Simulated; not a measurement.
# How the atoms sit in RbCo₂Se₂

RbCo₂Se₂ (space group I4/mmm, No. 139), with a = 3.817 Å and c = 13.596 Å. The picture shows the structure after relaxing cell and atoms with PBEsol.

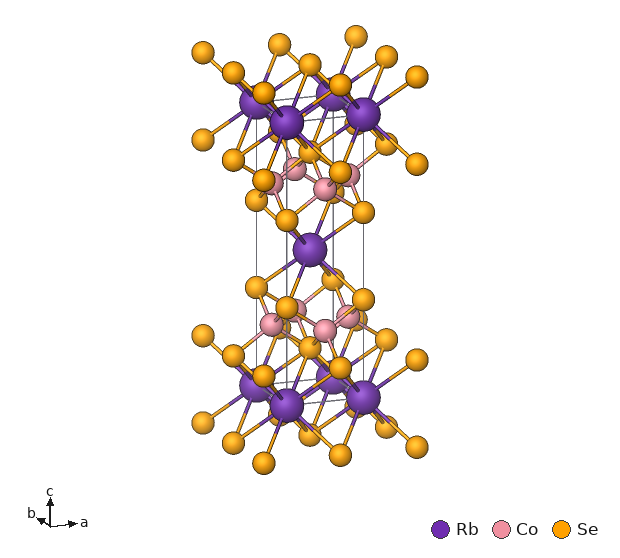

Thin lines mark the conventional cell. Atoms beyond the cell are drawn where they complete the neighbours of those inside.

**By how many Se atoms is Rb surrounded, and in which shape?** Eight Se, at the corners of a cube, 3.42 Å away.

**By how many Se atoms is Co surrounded, and in which shape?** Four Se, at the corners of a tetrahedron, 2.31 Å away.

**And seen from Se: to which atoms is it bound?** To four Co and four Rb.

The run says nothing on whether this crystal structure is the stable one.

The run (cell relaxation, PBEsol, spin-polarised, RbCo2Se2, 5 atoms, k-mesh 16×16×16, cutoff 420 eV) took 4.5 min on 8 threads of Intel Xeon at 2.70GHz, shared host.
